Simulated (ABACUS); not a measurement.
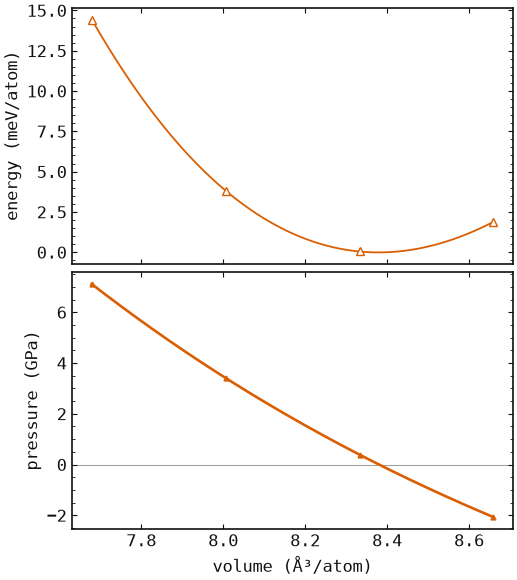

The plot gives the computed energy and pressure against volume for LiF, space group Fm-3m (No. 225).

Starting cell:
```cif
data_structure
_symmetry_space_group_name_H-M 'P 1'
_symmetry_Int_Tables_number 1
_cell_length_a 2.8482
_cell_length_b 2.8482
_cell_length_c 2.8482
_cell_angle_alpha 60.000
_cell_angle_beta 60.000
_cell_angle_gamma 60.000
_cell_volume 16.34
loop_
_atom_site_label
_atom_site_type_symbol
_atom_site_fract_x
_atom_site_fract_y
_atom_site_fract_z
_atom_site_occupancy
F1 F 0.50000 0.50000 0.50000 1
Li1 Li 0.00000 0.00000 0.00000 1
```

Calculation (ABACUS 3.10.1): DFT in plane waves or numerical atomic orbitals with pseudopotentials, no spin polarisation; energies at scaled volumes of the given cell, shape and fractions fixed, counted from the fit's minimum, third-order Birch-Murnaghan fit. Level: PBE.

- k mesh: 8×8×8
- occupations: Fermi–Dirac
- smearing width: 0.05 eV
- potentials: SG15 ONCV 1.2 PBE
- wave cutoff: 1143 eV
- density cutoff: 4572 eV
- program settings: basis pw

**Give the fitted equation-of-state parameters.**

A third-order Birch–Murnaghan fit gives V0 = 8.38 Å³/atom, B0 = 68.5 GPa and B′ = 4.0.

**How does the pressure vary with volume?**

It falls from 7.11 GPa at volume 7.6790 Å³/atom to −2.07 GPa at 8.6593 Å³/atom, and changes sign near 8.38 Å³/atom.

Cost: 5 timed runs behind this (PBE equation of state; inputs of 2 atoms) took 1.3 to 6.7 s of wall time each (median 1.4 s), on 4 MPI ranks of Intel Xeon 6975P-C (Granite Rapids). Launch command: `OMP_NUM_THREADS=1 mpirun -np 4 abacus > log`. The hosts were shared, so the times are rough.
